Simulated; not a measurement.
**The substitutional impurity Cl_O in SiO2 (P3_221) at charge 0**

How does the lattice of SiO2 (P3_221) respond to Cl_O at charge 0, and which states lie at the filling edge? The model is a cell of 72 host atoms with 1 O taken out and 1 Cl put in.

Main program and level: unnamed code; plane-wave PAW DFT, PBEsol; relaxation and single points of a defect supercell.

## (1) The structure

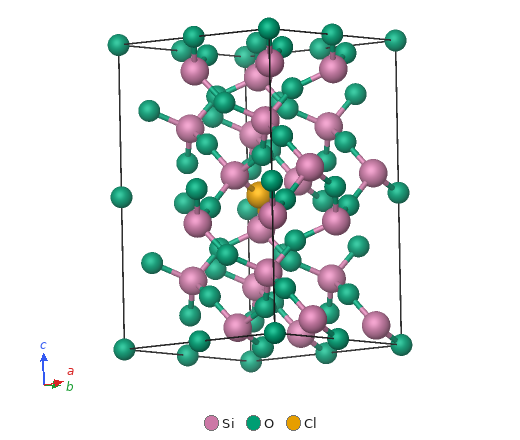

Start, viewed slightly off an axis; silicon pink, oxygen teal, chlorine orange. Bonds to atoms that aren't drawn are left out. Some periodic images of atoms are drawn too.

The cell holds 72 atoms: 24 Si, 47 O and 1 Cl. Its edges and angles: a = 9.896 Å, b = 9.896 Å, c = 10.882 Å, α = 90.0°, β = 90.0°, γ = 120.0°. It derives from SiO2 (space group P3_221). Nearest the centre at fractional (0.294, 0.427, 0.441): Cl5 at 0.00 Å, Si11 at 1.62 Å, Si21 at 1.62 Å, O17 at 2.63 Å, O25 at 2.64 Å, O7 at 2.64 Å, O27 at 2.65 Å, O15 at 2.67 Å.

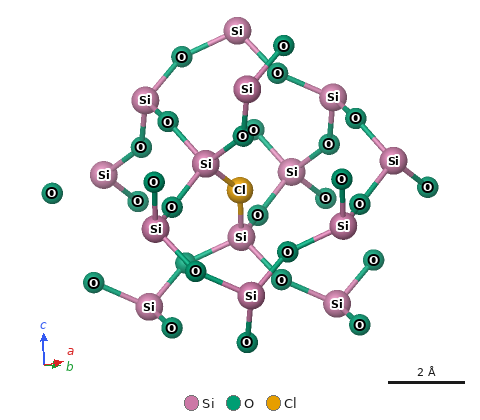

The atoms within 5 Å of the centre. Bonds to atoms that aren't drawn are left out.

Coordinates:

```xyz
72
Lattice="9.8960 0.0000 0.0000 -4.9480 8.5702 0.0000 0.0000 0.0000 10.8825" Properties=species:S:1:pos:R:3 pbc="T T T"
Si   -1.1637    2.0156    1.8137
Si    1.3103    2.2695    0.0000
Si    2.3274    0.0000    3.6275
O    -1.0931    3.1412    2.9807
Cl    0.7930    3.6611    4.7945
O     0.3002    1.7678    1.1670
O     1.3809    1.1438    4.2742
O     2.7742    2.5173    0.6467
O     3.2670    0.6239    2.4605
Si   -1.1637    2.0156    7.2550
Si    1.3103    2.2695    5.4412
Si    2.3274    0.0000    9.0687
O    -1.0931    3.1412    8.4220
O     0.7930    3.6611   10.2357
O     0.3002    1.7678    6.6082
O     1.3809    1.1438    9.7155
O     2.7742    2.5173    6.0880
O     3.2670    0.6239    7.9017
Si   -3.6377    6.3007    1.8137
Si   -1.1637    6.5546    0.0000
Si   -0.1466    4.2851    3.6275
O    -3.5671    7.4263    2.9807
O    -1.6810    7.9462    4.7945
O    -2.1738    6.0529    1.1670
O    -1.0931    5.4289    4.2742
O     0.3002    6.8024    0.6467
O     0.7930    4.9090    2.4605
Si   -3.6377    6.3007    7.2550
Si   -1.1637    6.5546    5.4412
Si   -0.1466    4.2851    9.0687
O    -3.5671    7.4263    8.4220
O    -1.6810    7.9462   10.2357
O    -2.1738    6.0529    6.6082
O    -1.0931    5.4289    9.7155
O     0.3002    6.8024    6.0880
O     0.7930    4.9090    7.9017
Si    3.7843    2.0156    1.8137
Si    6.2583    2.2695    0.0000
Si    7.2754    0.0000    3.6275
O     3.8549    3.1412    2.9807
O     5.7410    3.6611    4.7945
O     5.2481    1.7678    1.1670
O     6.3288    1.1438    4.2742
O     7.7221    2.5173    0.6467
O     8.2149    0.6239    2.4605
Si    3.7843    2.0156    7.2550
Si    6.2583    2.2695    5.4412
Si    7.2754    0.0000    9.0687
O     3.8549    3.1412    8.4220
O     5.7410    3.6611   10.2357
O     5.2481    1.7678    6.6082
O     6.3288    1.1438    9.7155
O     7.7221    2.5173    6.0880
O     8.2149    0.6239    7.9017
Si    1.3103    6.3007    1.8137
Si    3.7843    6.5546    0.0000
Si    4.8014    4.2851    3.6275
O     1.3809    7.4263    2.9807
O     3.2670    7.9462    4.7945
O     2.7742    6.0529    1.1670
O     3.8549    5.4289    4.2742
O     5.2481    6.8024    0.6467
O     5.7410    4.9090    2.4605
Si    1.3103    6.3007    7.2550
Si    3.7843    6.5546    5.4412
Si    4.8014    4.2851    9.0687
O     1.3809    7.4263    8.4220
O     3.2670    7.9462   10.2357
O     2.7742    6.0529    6.6082
O     3.8549    5.4289    9.7155
O     5.2481    6.8024    6.0880
O     5.7410    4.9090    7.9017
```

Screening for the image-charge correction: ε∞ = (2.49, 2.49, 2.52), ε0 = (4.62, 4.62, 4.85), computed on the host (DFPT, PBEsol).

The cell's shortest repeat is 9.9 Å.

The run is spin-polarised, with the moment locked to 1 μB.

## (2) Relaxation, PBEsol

Each atom starts 0.05 Å or so off its site in a random direction. Forces are taken at one point at (¼, ¼, ¼). The electron count is odd, so at least one spin is unpaired; this run locks the moment at 1 μB.

File q0_M1.relax/input.yaml:

```yaml
crystal:
  lattice:
    - [4.94798667, 0.0, 0.0]
    - [-2.47399333, 4.28508215, 0.0]
    - [0.0, 0.0, 5.44123921]
  atoms:
    - { symbol: Si, position: [0.0, 0.47037431, 0.33333333] }
    - { symbol: Si, position: [0.52962569, 0.52962569, 0.0] }
    - { symbol: Si, position: [0.47037431, 0.0, 0.66666667] }
    - { symbol: O, position: [0.1456078, 0.73306497, 0.54780649] }
    - { symbol: O, position: [0.58745717, 0.8543922, 0.88113982] }
    - { symbol: O, position: [0.26693503, 0.41254283, 0.21447315] }
    - { symbol: O, position: [0.41254283, 0.26693503, 0.78552685] }
    - { symbol: O, position: [0.8543922, 0.58745717, 0.11886018] }
    - { symbol: O, position: [0.73306497, 0.1456078, 0.45219351] }
  supercell: [2, 2, 2]
  defects: [{ substitution: { at: 4, symbol: Cl } }]
basis:
  ecutwfc: 420
  xc_grid: 2
hamiltonian:
  xc: pbesol
kpoints:
  mp_grid: { grid: [1, 1, 1], shift: [0.25, 0.25, 0.25] }
magnetization:
  spin_polarized: true
  initial_magnetization: 1
  spin_locking: { lock_magnetization: hard }
scf:
  occupations: { method: fixed }
  max_iter: 60
output:
  forces: true
  charged_corrections: { epsilon: [2.49, 2.49, 2.52], static_epsilon: [4.62, 4.62, 4.85] }
relax:
  f_tol: 0.02
  max_steps: 80
  random_displacement: { amplitude: 0.05, seed: 6290 }
checkpoint:
  write: "../q0_M1.relax.run"
  compress: false
  write_wavefunctions: true
  write_every: 100000
```

Command:

```
$ dft run input.yaml --threads 8 --pin off --max-ram 22609MiB --backend cpu --events-out ev --progress --plain --runs-dir out
```

Numbers of over 12 decimals in the logs are rounded to 6 here.

The program printed:

```text
[... repeated set-up lines and file paths are left out, and long positions are rounded to six places ...]
Engine: dft, aarch64-unknown-linux-gnu
Pseudopotentials: kind: paw
Pseudopotential: Si, paw, valence charge 4, recommended cutoff 420 eV (normal), Si.paw
Pseudopotential: O, paw, valence charge 6, recommended cutoff 420 eV (normal), O.paw
Pseudopotential: Cl, paw, valence charge 7, recommended cutoff 420 eV (normal), Cl.paw
Functional definition: PBEsol
  exchange = pbesol_x
  correlation = pbesol_c
Crystal: 72 atoms, lattice volume = 922.944 Å³
Basis set: ecut = 420 eV, 18049 PW (Γ), exchange–correlation on 144×144×150 points (8 copies of the dense FFT grid, shifted against one another)
Bands: 265, of which v1, the nominal top of the filled ones, is band 193 counted from 1 (192 counted from 0)
Symmetry: 1 space group operations
k-points: 1
Non-local potential: Si, projectors of the file, l = 0: 2, l = 1: 2, l = 2: 2
Non-local potential: O, projectors of the file, l = 0: 2, l = 1: 2, l = 2: 1
Non-local potential: Cl, projectors of the file, l = 0: 2, l = 1: 2, l = 2: 2
PAW form: soft (Blöchl's): semilocal exchange-correlation on the pseudo side does not see the compensation charge
PAW frozen core: Si, regenerated for the run's functional, and the local potential with it (the file was generated under x = pbe(κ = 0.804, μ = 0.219515), c = pbe(β = 0.066725))
PAW frozen core: O, regenerated for the run's functional, and the local potential with it (the file was generated under x = pbe(κ = 0.804, μ = 0.219515), c = pbe(β = 0.066725))
PAW frozen core: Cl, regenerated for the run's functional, and the local potential with it (the file was generated under x = pbe(κ = 0.804, μ = 0.219515), c = pbe(β = 0.066725))
PAW one-centre angular grid: Si, 110 points (default); XC on 64 Gauss nodes
PAW one-centre angular grid: O, 110 points (default); XC on 64 Gauss nodes
PAW one-centre angular grid: Cl, 110 points (default); XC on 64 Gauss nodes
Initial density: superposition of atomic densities (chi_scale 0.1, normalization cell, long waves kept (reshape's long-wave potential 0.22 eV rms))
Starting moments: Σ|m| = 1 μB on 72 of 72 sites
Initial wavefunctions: pseudopotential atomic-orbital guess
Functional: x = pbesol(κ = 0.804, μ = 0.123457), c = pbesol(β = 0.046)
SCF iter   1: F=—  HF=-42438.623586 eV  |F-HF|=—  |Δ(HF+E_count)|=         —  Δρ=6.01e-2 (↑5.94e-2 ↓6.01e-2)  dr2=1.21e2  dr2_m=1.51e-1  M=1.000 μB ∫|m|=1.040 μB  β_m=0.30  ethr=3.10e-3  ⟨swp⟩=6.0  Hψ=2032  notcnv=0  defer=140
preconditioner: auto → Resta (q_TF=auto, 2.358 Å⁻¹)  ε∞=3.2  [insulator: Δε(μ)=0.077 eV  Ē_g=14.066 eV  n_scr=212 (ndim 8)  ℏωp=20.8 eV  f_vac=0.005  ε∞_Penn≈3.2]
spin=Collinear: Resta preconditioning applied to the charge; magnetization (m = ρ↑ − ρ↓) channel mixes plain (no charge-response kernel on spin).
SCF iter   2: F=—  HF=-42409.718546 eV  |F-HF|=—  |Δ(HF+E_count)|=    2.89e1  Δρ=2.91e-2 (↑2.90e-2 ↓2.91e-2)  dr2=2.85e1  dr2_m=7.69e-2  M=1.000 μB ∫|m|=1.035 μB  β_m=0.42  ethr=3.10e-3  ⟨swp⟩=3.0  Hψ=946  notcnv=0  defer=140
SCF iter   3: F=—  HF=-42402.869597 eV  |F-HF|=—  |Δ(HF+E_count)|=    6.85e0  Δρ=1.26e-2 (↑1.26e-2 ↓1.24e-2)  dr2=2.92e0  dr2_m=1.35e-2  M=1.000 μB ∫|m|=1.105 μB  β_m=0.68  ethr=3.10e-3  ⟨swp⟩=3.0  Hψ=820  notcnv=0  defer=139
SCF iter   4: F=—  HF=-42402.718296 eV  |F-HF|=—  |Δ(HF+E_count)|=   1.51e-1  Δρ=1.31e-3 (↑1.31e-3 ↓1.23e-3)  dr2=5.69e-2  dr2_m=6.11e-4  M=1.000 μB ∫|m|=1.084 μB  β_m=0.81  ethr=7.57e-4  ⟨swp⟩=3.0  Hψ=744  notcnv=0  defer=141
SCF iter   5: F=—  HF=-42402.772526 eV  |F-HF|=—  |Δ(HF+E_count)|=   5.42e-2  Δρ=6.83e-4 (↑6.81e-4 ↓6.83e-4)  dr2=1.35e-2  dr2_m=6.03e-5  M=1.000 μB ∫|m|=1.061 μB  β_m=0.81  ethr=1.48e-5  ⟨swp⟩=3.0  Hψ=902  notcnv=0  defer=141
SCF iter   6: F=—  HF=-42402.779763 eV  |F-HF|=—  |Δ(HF+E_count)|=   7.24e-3  Δρ=3.55e-4 (↑3.55e-4 ↓3.51e-4)  dr2=3.36e-3  dr2_m=1.63e-5  M=1.000 μB ∫|m|=1.057 μB  β_m=0.75  ethr=3.52e-6  ⟨swp⟩=2.5  Hψ=792  notcnv=0  defer=141
SCF iter   7: F=—  HF=-42402.779777 eV  |F-HF|=—  |Δ(HF+E_count)|=   1.37e-5  Δρ=1.10e-4 (↑1.10e-4 ↓1.01e-4)  dr2=3.48e-4  dr2_m=3.75e-6  M=1.000 μB ∫|m|=1.056 μB  β_m=0.85  ethr=8.74e-7  ⟨swp⟩=2.0  Hψ=739  notcnv=0  defer=141
SCF iter   8: F=—  HF=-42402.780187 eV  |F-HF|=—  |Δ(HF+E_count)|=   4.11e-4  Δρ=4.31e-5 (↑4.29e-5 ↓4.31e-5)  dr2=5.38e-5  dr2_m=1.17e-7  M=1.000 μB ∫|m|=1.056 μB  β_m=0.73  ethr=9.04e-8  ⟨swp⟩=2.0  Hψ=789  notcnv=0  defer=141
SCF iter   9: F=-42402.780219 eV  HF=-42402.780213 eV  |F-HF|=5.02e-6  |Δ(HF+E_count)|=   2.64e-5  Δρ=7.74e-6 (↑7.67e-6 ↓7.74e-6)  dr2=2.06e-6  dr2_m=2.96e-8  M=1.000 μB ∫|m|=1.056 μB  ethr=2.60e-9  ⟨swp⟩=4.5  Hψ=1589  notcnv=0
SCF 1 converged in 9 iterations: F = -42402.780219 eV  dr2 = 2.06e-6
  greatest PAW one-centre occupation: 0.943 electrons in one spin orbital (limit 2), on the Cl atom at site 4 (counted from 0), in its partial waves of l = 0
relax step   1: F+E_penalty+E_count = -42402.78021851 eV  Δ(F+E_penalty+E_count) = +0.000e0 eV  max|allowed force component| = 1.609e1 eV/Å  Δτ_max = 0.0000 Å  (9 SCF iters, dr2 threshold 1.00e-5 eV, accepted)
[... the SCF cycles and remarks between the steps are left out from here to the last step ...]
relax step   2: F+E_penalty+E_count = -42410.45463702 eV  Δ(F+E_penalty+E_count) = -7.674e0 eV  max|allowed force component| = 7.071e0 eV/Å  Δτ_max = 0.1968 Å  (11 SCF iters, dr2 threshold 1.00e-4 eV, accepted)
relax step   3: F+E_penalty+E_count = -42413.63616460 eV  Δ(F+E_penalty+E_count) = -3.182e0 eV  max|allowed force component| = 1.365e0 eV/Å  Δτ_max = 0.1948 Å  (7 SCF iters, dr2 threshold 1.00e-4 eV, accepted)
relax step   4: F+E_penalty+E_count = -42414.27477081 eV  Δ(F+E_penalty+E_count) = -6.386e-1 eV  max|allowed force component| = 7.380e-1 eV/Å  Δτ_max = 0.2000 Å  (7 SCF iters, dr2 threshold 1.00e-4 eV, accepted)
relax step   5: F+E_penalty+E_count = -42414.50007156 eV  Δ(F+E_penalty+E_count) = -2.253e-1 eV  max|allowed force component| = 4.939e-1 eV/Å  Δτ_max = 0.2000 Å  (7 SCF iters, dr2 threshold 3.40e-5 eV, accepted)
relax step   6: F+E_penalty+E_count = -42414.57210408 eV  Δ(F+E_penalty+E_count) = -7.203e-2 eV  max|allowed force component| = 4.119e-1 eV/Å  Δτ_max = 0.0783 Å  (5 SCF iters, dr2 threshold 7.13e-5 eV, accepted)
relax step   7: F+E_penalty+E_count = -42414.71391592 eV  Δ(F+E_penalty+E_count) = -1.418e-1 eV  max|allowed force component| = 3.341e-1 eV/Å  Δτ_max = 0.1952 Å  (6 SCF iters, dr2 threshold 7.60e-5 eV, accepted)
relax step   8: F+E_penalty+E_count = -42414.83603890 eV  Δ(F+E_penalty+E_count) = -1.221e-1 eV  max|allowed force component| = 3.547e-1 eV/Å  Δτ_max = 0.1957 Å  (6 SCF iters, dr2 threshold 7.34e-5 eV, accepted)
relax step   9: F+E_penalty+E_count = -42414.95364729 eV  Δ(F+E_penalty+E_count) = -1.176e-1 eV  max|allowed force component| = 4.094e-1 eV/Å  Δτ_max = 0.1901 Å  (6 SCF iters, dr2 threshold 8.27e-5 eV, accepted)
relax step  10: F+E_penalty+E_count = -42415.08608856 eV  Δ(F+E_penalty+E_count) = -1.324e-1 eV  max|allowed force component| = 7.089e-1 eV/Å  Δτ_max = 0.2000 Å  (6 SCF iters, dr2 threshold 1.00e-4 eV, accepted)
relax step  11: F+E_penalty+E_count = -42415.07673372 eV  Δ(F+E_penalty+E_count) = +9.355e-3 eV  max|allowed force component| = 1.028e0 eV/Å  Δτ_max = 0.1479 Å  (6 SCF iters, dr2 threshold 1.00e-4 eV, rejected (line search))
relax step  12: F+E_penalty+E_count = -42415.14458564 eV  Δ(F+E_penalty+E_count) = -5.850e-2 eV  max|allowed force component| = 3.408e-1 eV/Å  Δτ_max = 0.0739 Å  (9 SCF iters, accepted)
relax step  13: F+E_penalty+E_count = -42415.16634623 eV  Δ(F+E_penalty+E_count) = -2.176e-2 eV  max|allowed force component| = 2.219e-1 eV/Å  Δτ_max = 0.0982 Å  (6 SCF iters, dr2 threshold 2.68e-5 eV, accepted)
relax step  14: F+E_penalty+E_count = -42415.16350959 eV  Δ(F+E_penalty+E_count) = +2.837e-3 eV  max|allowed force component| = 2.861e-1 eV/Å  Δτ_max = 0.1500 Å  (7 SCF iters, dr2 threshold 1.14e-5 eV, rejected (line search))
relax step  15: F+E_penalty+E_count = -42415.18373805 eV  Δ(F+E_penalty+E_count) = -1.739e-2 eV  max|allowed force component| = 5.534e-2 eV/Å  Δτ_max = 0.0723 Å  (9 SCF iters, accepted)
relax step  16: F+E_penalty+E_count = -42415.18498501 eV  Δ(F+E_penalty+E_count) = -1.247e-3 eV  max|allowed force component| = 3.955e-2 eV/Å  Δτ_max = 0.0187 Å  (7 SCF iters, accepted)
relax step  17: F+E_penalty+E_count = -42415.18464643 eV  Δ(F+E_penalty+E_count) = +3.386e-4 eV  max|allowed force component| = 6.512e-2 eV/Å  Δτ_max = 0.0314 Å  (8 SCF iters, rejected (line search))
SCF iter   1: F=—  HF=-42415.187765 eV  |F-HF|=—  |Δ(HF+E_count)|=         —  Δρ=3.15e-4 (↑3.03e-4 ↓3.15e-4)  dr2=2.18e-3  dr2_m=6.47e-5  M=1.000 μB ∫|m|=1.039 μB  β_m=0.30  ethr=5.58e-6  ⟨swp⟩=6.0  Hψ=1056  notcnv=0  defer=141
SCF iter   2: F=—  HF=-42415.187483 eV  |F-HF|=—  |Δ(HF+E_count)|=   2.82e-4  Δρ=2.25e-4 (↑2.18e-4 ↓2.25e-4)  dr2=1.10e-3  dr2_m=3.40e-5  M=1.000 μB ∫|m|=1.039 μB  β_m=0.65  ethr=5.66e-7  ⟨swp⟩=1.5  Hψ=547  notcnv=0  defer=141
SCF iter   3: F=—  HF=-42415.187216 eV  |F-HF|=—  |Δ(HF+E_count)|=   2.68e-4  Δρ=4.08e-5 (↑4.02e-5 ↓4.08e-5)  dr2=3.79e-5  dr2_m=2.96e-7  M=1.000 μB ∫|m|=1.039 μB  β_m=0.61  ethr=2.86e-7  ⟨swp⟩=2.0  Hψ=688  notcnv=0  defer=140
SCF iter   4: F=—  HF=-42415.186076 eV  |F-HF|=—  |Δ(HF+E_count)|=   1.14e-3  Δρ=1.52e-5 (↑1.52e-5 ↓1.50e-5)  dr2=5.23e-6  dr2_m=9.29e-8  M=1.000 μB ∫|m|=1.039 μB  β_m=0.75  ethr=9.86e-9  ⟨swp⟩=2.0  Hψ=758  notcnv=0  defer=136
SCF iter   5: F=—  HF=-42415.186076 eV  |F-HF|=—  |Δ(HF+E_count)|=   9.16e-7  Δρ=4.91e-6 (↑4.91e-6 ↓4.78e-6)  dr2=7.97e-7  dr2_m=7.02e-9  M=1.000 μB ∫|m|=1.039 μB  β_m=0.71  ethr=1.36e-9  ⟨swp⟩=2.0  Hψ=689  notcnv=0  defer=136
iter 6 did not close the SCF: its close was put off for a magnetic moment that had not settled (scf_convergence_deferred on its scf_iter line)
SCF iter   6: F=-42415.186077 eV  HF=-42415.186076 eV  |F-HF|=2.84e-8  |Δ(HF+E_count)|=   4.77e-8  Δρ=1.65e-6 (↑1.65e-6 ↓1.65e-6)  dr2=8.05e-8  dr2_m=8.92e-10  M=1.000 μB ∫|m|=1.039 μB  β_m=0.86  ethr=2.60e-11  ⟨swp⟩=2.5  Hψ=1611  notcnv=0
SCF iter   7: F=-42415.186077 eV  HF=-42415.186077 eV  |F-HF|=1.85e-8  |Δ(HF+E_count)|=   5.03e-8  Δρ=1.08e-6 (↑1.08e-6 ↓1.06e-6)  dr2=3.14e-8  dr2_m=5.61e-11  M=1.000 μB ∫|m|=1.039 μB  ethr=2.09e-11  ⟨swp⟩=2.0  Hψ=1498  notcnv=0
SCF 18 converged in 7 iterations: F = -42415.186077 eV  dr2 = 3.14e-8
relax step  18: F+E_penalty+E_count = -42415.18607652 eV  Δ(F+E_penalty+E_count) = -1.092e-3 eV  max|allowed force component| = 1.919e-2 eV/Å  Δτ_max = 0.0151 Å  (7 SCF iters, accepted)
NSCF: frozen V_eff on 1 k-points
the band table was solved once a step of the walk had ended and its energy, with any forces and stress, was formed, with the checks that follow a solve (2818 applications of the Hamiltonian). They found nothing against the state; [...]
SCF converged after 7 iterations
Stability checked in part: among states of this total moment the steps that led to this state did not find it unstable. No probe was made; neither looks for a lower state of another moment (fixed_total_moment; see scf.lower_state_search)
Magnetization: 1.0000 μB (193.0000 up, 192.0000 down)
Absolute magnetization: 1.0406 μB (∫|ρ↑−ρ↓|, with the PAW one-centre terms)
Spin contamination: 0.0018 ħ² per cell (⟨S²⟩ above its minimum at these occupations)
Per-site moments (μB) at R_I (Å): [(5.0447832381453945e-5, 0.666289), (2.528653323800114e-5, 0.668298), (0.00329718, 0.666462), [... 69 left out ...]
Free energy (F): -42415.186077 eV
Harris-Foulkes:  -42415.186077 eV  (|F-HF|=1.85e-8)
Internal energy: -42415.186077 eV  (E = F + TS)
E sigma→0 (E₀):  -42415.186077 eV
Fermi energy:    6.073521 (↑ 6.073521, ↓ 2.486835) eV
--- Per-component energies (eV) ---
  E_band       = -1649.309978
  E_kinetic    = 9604.430847
  E_local      = -23341.961198  (includes V_loc(G=0)·N_el)
  E_nonlocal   = 2885.074395
  E_hartree    = 8337.271093
  E_xc         = -4870.279183
  E_vxc        = -5676.063119  (∫ρ·V_xc dr)
  E_paw        = -19828.597322  (= ΣΔE_a)
  E_vpaw       = -1795.450111  (= ΣTr[D̂ρ^β])
  E_aug_tail   = 0.121673  (compensation charges beyond the density's cutoff)
  E_ewald      = -15203.740802
  E_core_change = 2.494420  (= ΣΔE_core)
  E_smearing   = -0.000000  (= −TS)
  E_closure    = -0.000000  (closes the sum)
  Σ components = -42415.186077   (vs F -42415.186077, Δ=0.00e0)
--- Forces (eV/Å), atoms counted from 1 ---
  atom   1  Si    -0.00269301     0.00429307     0.00125016
  atom   2  Si     0.00285169    -0.00239224    -0.00642643
  [... 1 atom left out ...]
  atom   4  O     -0.00176818    -0.00586809    -0.00127926
  atom   5  Cl     0.01918712     0.00184020     0.00691294
  [... 1 atom left out ...]
  atom   7  O     -0.00480921     0.00155169    -0.00248148
  [... 3 atoms left out ...]
  atom  11  Si     0.00424931    -0.01668147     0.01240590
  [... 3 atoms left out ...]
  atom  15  O      0.00790610    -0.00002998    -0.00676542
  [... 1 atom left out ...]
  atom  17  O     -0.00435652     0.01215667    -0.00977215
  [... 3 atoms left out ...]
  atom  21  Si    -0.00566200     0.00043543    -0.01490473
  [... 3 atoms left out ...]
  atom  25  O     -0.00011545     0.00061495     0.00695063
  [... 1 atom left out ...]
  atom  27  O     -0.01398715    -0.00604358     0.00587503
  [... 8 atoms left out ...]
  atom  36  O      0.00225782    -0.00354117    -0.00299874
  [... 36 atoms left out ...]
  max |Σ_I F_I| component: 1.78e-5 eV/Å
--- Band table (eV) ---
  k-point 0 ↑: bands = ["-16.7002", "-16.5721", "-16.5156", "-16.4679", [... 257 left out ...] "14.0699", "14.1254", "14.1467", "14.1940"]
  k-point 0 ↓: bands = ["-16.6984", "-16.5700", "-16.5138", "-16.4659", [... 257 left out ...] "14.0828", "14.1396", "14.1589", "14.2176"]
--- Relaxed structure (18 steps of the walk, 15 accepted, 0 SCFs on fresh bases) ---
  F+E_penalty+E_count = -42415.18607652 eV   max|allowed force component| = 1.919e-2 eV/Å
  atoms:
    - { symbol: Si, position: [-0.000317, 0.233522, 0.167668] }
    - { symbol: Si, position: [0.269853, 0.272523, 0.001286] }
    [... 1 atom left out ...]
    - { symbol: O, position: [0.075762, 0.362244, 0.278680] }
    - { symbol: Cl, position: [0.408307, 0.505624, 0.395681] }
    [... 1 atom left out ...]
    - { symbol: O, position: [0.188728, 0.120378, 0.401807] }
    [... 3 atoms left out ...]
    - { symbol: Si, position: [0.241412, 0.246803, 0.515266] }
    [... 3 atoms left out ...]
    - { symbol: O, position: [0.120561, 0.169721, 0.632925] }
    [... 1 atom left out ...]
    - { symbol: O, position: [0.415193, 0.280839, 0.560263] }
    [... 3 atoms left out ...]
    - { symbol: Si, position: [0.232683, 0.522744, 0.311128] }
    [... 3 atoms left out ...]
    - { symbol: O, position: [0.192421, 0.630620, 0.396447] }
    [... 1 atom left out ...]
    - { symbol: O, position: [0.325915, 0.600278, 0.185545] }
    [... 8 atoms left out ...]
    - { symbol: O, position: [0.361658, 0.564793, 0.720534] }
    [... 36 atoms left out ...]
```

Wall time 3.7 min (8 threads of Arm Neoverse V2, shared host); peak memory 2.8 GiB.

(Continued in part 2 of 2.)

[Logs are printed without paths, hosts, clocks, repeated set-up lines and the standing remarks that a program may print on its own settings, such as how far it seeks lower states.]

[Hosts, paths, dates, database ids (printed as entryN), source tags and the programs' standing remarks are cut or masked in the printed files.]

[A defect's name tells the site on which it was built; relaxed atoms can leave that site.]

[For some hosts the program warned that the k-mesh of the response run may be too coarse for force constants and the static dielectric constant; such warnings are not shown here.]
